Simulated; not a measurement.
**C4H6F2O: one molecule under many settings**

How do the results and run time of C4H6F2O respond when the settings are drawn wide?

Method: the settings change from run to run; program: unnamed code, Gaussian basis.

## 1. The relaxed structure

The geometry comes from an earlier relaxation with PBE0-D4 in a triple-zeta def2 set; it is a stationary point, not always the lowest conformer.

13 atoms, charge 0, spin multiplicity 1.

Atoms are counted from 1 here; the program's logs count them from 0.

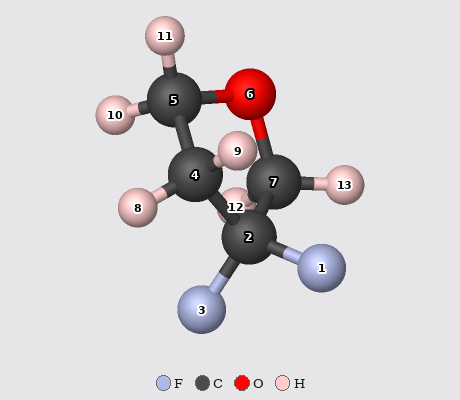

The geometry (fluorine light blue, carbon dark grey, oxygen red, hydrogen pink); atoms are numbered from 1 in the order of the file.

## 2. PBEsol/pcseg-2

Set apart from the defaults: atoms shaken by 0.03 Å, D3(BJ) with three-body dispersion.

Contents of in.yaml:

```yaml
crystal:
  periodic: [false, false, false]
  atoms:
    - {symbol: F, position_ang: [-0.231937, -1.164131, 1.898650]}
    - {symbol: C, position_ang: [0.097591, -0.853778, 0.554928]}
    - {symbol: F, position_ang: [0.473028, -1.981639, 0.030882]}
    - {symbol: C, position_ang: [-1.027998, -0.266944, -0.158023]}
    - {symbol: C, position_ang: [-0.351422, 0.913722, -0.939637]}
    - {symbol: O, position_ang: [0.640967, 1.382238, -0.013429]}
    - {symbol: C, position_ang: [1.175630, 0.207407, 0.555294]}
    - {symbol: H, position_ang: [-1.529858, -1.048512, -0.811957]}
    - {symbol: H, position_ang: [-1.783361, 0.139103, 0.517007]}
    - {symbol: H, position_ang: [0.057831, 0.588966, -1.837041]}
    - {symbol: H, position_ang: [-1.049278, 1.666332, -1.108471]}
    - {symbol: H, position_ang: [2.045339, -0.169973, -0.152997]}
    - {symbol: H, position_ang: [1.671043, 0.455939, 1.475510]}
basis:
  gaussian: {orbitals: pcseg-2}
hamiltonian: {xc: {name: PBEsol}, dispersion: d3bjatm}
```

Run with:

```sh
$ dft run in.yaml --threads 4 --pin off --events-out ev --progress --plain --max-ram 11315MiB
```

The program printed:

```text
Functional definition: PBEsol
  name "PBEsol"
  cite "Perdew et al., Phys. Rev. Lett. 100, 136406 (2008) doi:10.1103/PhysRevLett.100.136406"
  cite "Perdew, Burke & Ernzerhof, Phys. Rev. Lett. 77, 3865 (1996) doi:10.1103/PhysRevLett.77.3865"
  parent pbesol
  exchange = pbesol_x
  correlation = pbesol_c
1416 factors; their error is unknown
mean field evaluation 1: about -11665.6651 eV, gradient 7.3e1 eV
mean field evaluation 2: about -11648.1097 eV, gradient 1.1e2 eV
mean field evaluation 4: about -11677.1325 eV, gradient 1.1e1 eV
mean field evaluation 8: about -11677.3223 eV, gradient 2.5e-1 eV
mean field evaluation 16: about -11677.2354 eV, gradient 3.8e-4 eV
mean field -11677.23536949 eV, -429.1304847142 hartree, gradient 6.8e-5 eV, S^2 0.000000; 0 other end points of the search recorded, 0 dependent functions left out
reference -11677.23541792 eV, -429.1304864941 hartree; 28, 28 occupied and 266, 266 virtual orbitals, 1416 factors
Total energy: -11677.32874837 eV, -429.1339163249 hartree
```

It took 3.2 s on 4 threads of Intel Xeon Platinum 8259CL at 2.50GHz, shared host; peak memory 0.43 GiB.

## 3. wB97X-V/ANO-RCC-VTZP

Options: atoms shaken by 0.03 Å, high accuracy.

Contents of in.yaml:

```yaml
crystal:
  periodic: [false, false, false]
  atoms:
    - {symbol: F, position_ang: [-0.214145, -1.131437, 1.934802]}
    - {symbol: C, position_ang: [0.106615, -0.891341, 0.615019]}
    - {symbol: F, position_ang: [0.533133, -2.008989, 0.052183]}
    - {symbol: C, position_ang: [-1.041400, -0.291653, -0.152562]}
    - {symbol: C, position_ang: [-0.427601, 0.916909, -0.924639]}
    - {symbol: O, position_ang: [0.601341, 1.417533, -0.050130]}
    - {symbol: C, position_ang: [1.186043, 0.207406, 0.531094]}
    - {symbol: H, position_ang: [-1.541909, -1.062018, -0.793886]}
    - {symbol: H, position_ang: [-1.835982, 0.108828, 0.560898]}
    - {symbol: H, position_ang: [0.077571, 0.482773, -1.812335]}
    - {symbol: H, position_ang: [-1.042234, 1.706870, -1.195654]}
    - {symbol: H, position_ang: [1.998653, -0.174940, -0.150239]}
    - {symbol: H, position_ang: [1.608696, 0.469861, 1.462605]}
basis:
  gaussian: {orbitals: ANO-RCC-VTZP}
hamiltonian: {xc: {name: wB97X-V}}
accuracy: high
```

The command is unchanged.

The program printed, shortened:

```text
Functional definition: wB97X-V
  name "wB97X-V"
  cite "Mardirossian & Head-Gordon, Phys. Chem. Chem. Phys. 16, 9904 (2014) doi:10.1039/C3CP54374A"
  cite "Becke, J. Chem. Phys. 107, 8554 (1997) doi:10.1063/1.475007"
  cite "Vydrov & Van Voorhis, J. Chem. Phys. 133, 244103 (2010) doi:10.1063/1.3521275"
[...]
      + integral(e_c_pw_opposite_spin*poly(b97_u_opposite, cos0, cos1)) + vv10(b, c)
5769 factors; integrals over basis functions are off by at most 3.1e-9 eV
691 factors; integrals over basis functions are off by at most 1.5e-9 eV
[...]
mean field -11735.76875595 eV, -431.2815469913 hartree, gradient 4.2e-8 eV, S^2 0.000000; 0 other end points of the search recorded, 0 dependent functions left out
reference -11735.76875557 eV, -431.2815469773 hartree; 28, 28 occupied and 266, 266 virtual orbitals, 5769 factors
Total energy: -11735.76875557 eV, -431.2815469773 hartree
Relativity: scalar
```

It took 3 min on 4 threads of Intel Xeon Platinum 8259CL at 2.50GHz, shared host; peak memory 4.3 GiB.

## 4. B2PLYP/def2-TZVP

This run has the search for lower states set to off.

Contents of in.yaml:

```yaml
crystal:
  periodic: [false, false, false]
  atoms:
    - {symbol: F, position_ang: [-0.226722, -1.126191, 1.885975]}
    - {symbol: C, position_ang: [0.105699, -0.841421, 0.599587]}
    - {symbol: F, position_ang: [0.530240, -2.015743, 0.055095]}
    - {symbol: C, position_ang: [-1.063426, -0.250288, -0.172259]}
    - {symbol: C, position_ang: [-0.401890, 0.897583, -0.920066]}
    - {symbol: O, position_ang: [0.593891, 1.367155, -0.028507]}
    - {symbol: C, position_ang: [1.206533, 0.221935, 0.512479]}
    - {symbol: H, position_ang: [-1.536019, -0.997727, -0.808134]}
    - {symbol: H, position_ang: [-1.791608, 0.130441, 0.544786]}
    - {symbol: H, position_ang: [0.055317, 0.548365, -1.857162]}
    - {symbol: H, position_ang: [-1.073469, 1.725376, -1.144968]}
    - {symbol: H, position_ang: [2.001802, -0.155514, -0.143773]}
    - {symbol: H, position_ang: [1.619851, 0.461428, 1.491848]}
basis:
  gaussian: {orbitals: def2-TZVP}
hamiltonian: {xc: {name: B2PLYP}}
scf: {lower_state_search: off}
output: {forces: true}
```

The command is unchanged.

The program printed, shortened:

```text
Functional definition: B2PLYP
  name "B2PLYP"
  cite "Grimme, J. Chem. Phys. 124, 034108 (2006) doi:10.1063/1.2148954"
  cite "Becke, Phys. Rev. A 38, 3098 (1988) doi:10.1103/PhysRevA.38.3098"
  cite "Lee, Yang & Parr, Phys. Rev. B 37, 785 (1988) doi:10.1103/PhysRevB.37.785"
[...]
1737 factors; integrals over basis functions are off by at most 1.0e-3 eV
[...]
mean field -11710.93425475 eV, -430.3688959056 hartree, gradient 6.8e-6 eV, S^2 0.000000; 0 other end points of the search recorded, 0 dependent functions left out
7 core orbitals not correlated: weight in the atoms' cores, before any rotation towards them, 1.000 or more for the frozen orbitals, at most 0.000 for the correlated occupied ones
reference -11710.93441194 eV, -430.3689016825 hartree; 21, 21 occupied and 225, 225 virtual orbitals, 1737 factors
second order -44.75155418 eV of doubles, -0.00000000 eV of singles
[...]
Atom 4 at    -0.401890     0.897583    -0.920066 Å, force    -0.218956     0.057094    -0.391197 eV/Å
Atom 5 at     0.593891     1.367155    -0.028507 Å, force     0.083636     0.374142     0.083687 eV/Å
Atom 6 at     1.206533     0.221935     0.512479 Å, force     0.356280    -0.211406     0.179771 eV/Å
Atom 7 at    -1.536019    -0.997727    -0.808134 Å, force     0.022987     0.042128     0.030075 eV/Å
Atom 8 at    -1.791608     0.130441     0.544786 Å, force     0.039545    -0.016526    -0.047513 eV/Å
Atom 9 at     0.055317     0.548365    -1.857162 Å, force    -0.022776     0.023454     0.059796 eV/Å
Atom 10 at    -1.073469     1.725376    -1.144968 Å, force     0.052054    -0.054580     0.013969 eV/Å
Atom 11 at     2.001802    -0.155514    -0.143773 Å, force    -0.050651     0.033682     0.037589 eV/Å
Atom 12 at     1.619851     0.461428     1.491848 Å, force    -0.027772    -0.010751    -0.070074 eV/Å
Dipole moment:    -0.150745     0.131532    -0.274400 e Å
Checks for a lower state left out: starts, cluster_reference, orbital_swaps, neighbouring_geometries, increment
```

Run time: 23 s. Hardware: 4 threads of Intel Xeon Platinum 8259CL at 2.50GHz, shared host; peak memory 0.94 GiB.

Largest force 0.452 eV/Å, dipole 1.63 D.

## 5. wB97X/ANO-RCC-VTZP

Set apart from the defaults: high accuracy.

Changes to in.yaml since step 4:

```diff
@@ -17,5 +17,4 @@
 basis:
-  gaussian: {orbitals: def2-TZVP}
-hamiltonian: {xc: {name: B2PLYP}}
-scf: {lower_state_search: off}
-output: {forces: true}
+  gaussian: {orbitals: ANO-RCC-VTZP}
+hamiltonian: {xc: {name: wB97X}}
+accuracy: high
```

Launched as before.

The program printed, shortened:

```text
Functional definition: wB97X
  name "wB97X"
  cite "Chai & Head-Gordon, J. Chem. Phys. 128, 084106 (2008) doi:10.1063/1.2834918"
  cite "Becke, J. Chem. Phys. 107, 8554 (1997) doi:10.1063/1.475007"
[...]
  # The coefficients of nought are those of the uniform gas.
[...]
      + exact_x_lr(omega)
[...]
      + integral(e_c_pw_opposite_spin*poly(b97_u_opposite, 1, cos1, cos2, cos3, cos4))
5767 factors; integrals over basis functions are off by at most 3.3e-9 eV
687 factors; integrals over basis functions are off by at most 1.7e-9 eV
[...]
mean field -11736.93947222 eV, -431.3245700207 hartree, gradient 7.1e-8 eV, S^2 0.000000; 0 other end points of the search recorded, 0 dependent functions left out
reference -11736.93946481 eV, -431.3245697485 hartree; 28, 28 occupied and 266, 266 virtual orbitals, 5767 factors
Total energy: -11736.93946481 eV, -431.3245697485 hartree
Relativity: scalar
```

It took 3 min on 4 threads of Intel Xeon Platinum 8259CL at 2.50GHz, shared host; peak memory 4.3 GiB.

## 6. LC-wPBE/6-31G*

Set apart from the defaults: unrestricted orbitals, atoms shaken by 0.15 Å, the search for lower states set to full.

Contents of in.yaml:

```yaml
crystal:
  periodic: [false, false, false]
  atoms:
    - {symbol: F, position_ang: [-0.197485, -1.079164, 1.925184]}
    - {symbol: C, position_ang: [0.045106, -0.867774, 0.695282]}
    - {symbol: F, position_ang: [0.334834, -1.964662, 0.139806]}
    - {symbol: C, position_ang: [-0.822945, -0.072667, -0.130627]}
    - {symbol: C, position_ang: [-0.512753, 0.709308, -0.908062]}
    - {symbol: O, position_ang: [0.573614, 1.686220, -0.062939]}
    - {symbol: C, position_ang: [1.393869, 0.300989, 0.543311]}
    - {symbol: H, position_ang: [-1.624356, -1.150891, -0.904879]}
    - {symbol: H, position_ang: [-1.936486, 0.197541, 0.271239]}
    - {symbol: H, position_ang: [-0.136761, 0.548503, -1.913106]}
    - {symbol: H, position_ang: [-1.120971, 1.791082, -1.313403]}
    - {symbol: H, position_ang: [2.221241, -0.136385, -0.161046]}
    - {symbol: H, position_ang: [1.628505, 0.533960, 1.471305]}
basis:
  gaussian: {orbitals: "6-31G*"}
magnetization: {spin_polarized: true, initial_magnetization: 0}
hamiltonian: {xc: {name: LC-wPBE}}
scf: {lower_state_search: full}
```

Launched as before.

The program printed, shortened:

```text
Functional definition: LC-wPBE
  name "LC-wPBE"
  cite "Vydrov & Scuseria, J. Chem. Phys. 125, 234109 (2006) doi:10.1063/1.2409292"
  cite "Heyd & Scuseria, J. Chem. Phys. 120, 7274 (2004) doi:10.1063/1.1668634"
  cite "Ernzerhof & Perdew, J. Chem. Phys. 109, 3313 (1998) doi:10.1063/1.476928"
  cite "Perdew, Burke & Ernzerhof, Phys. Rev. Lett. 77, 3865 (1996) doi:10.1103/PhysRevLett.77.3865"
  parent pbe
[...]
1315 factors; their error is unknown
430 factors; integrals over basis functions are off by at most 1.6e-5 eV
[...]
mean field -11708.84376238 eV, -430.2920717282 hartree, gradient 4.8e-5 eV, S^2 0.000000; 1 other end points of the search recorded, 0 dependent functions left out
reference -11708.84376239 eV, -430.2920717283 hartree; 28, 28 occupied and 89, 89 virtual orbitals, 1315 factors
Total energy: -11708.84376239 eV, -430.2920717283 hartree
```

It took 3.8 s on 4 threads of Intel Xeon Platinum 8259CL at 2.50GHz, shared host; peak memory 0.3 GiB.

⟨S²⟩ 0.000.

(Continued in part 2 of 2.)
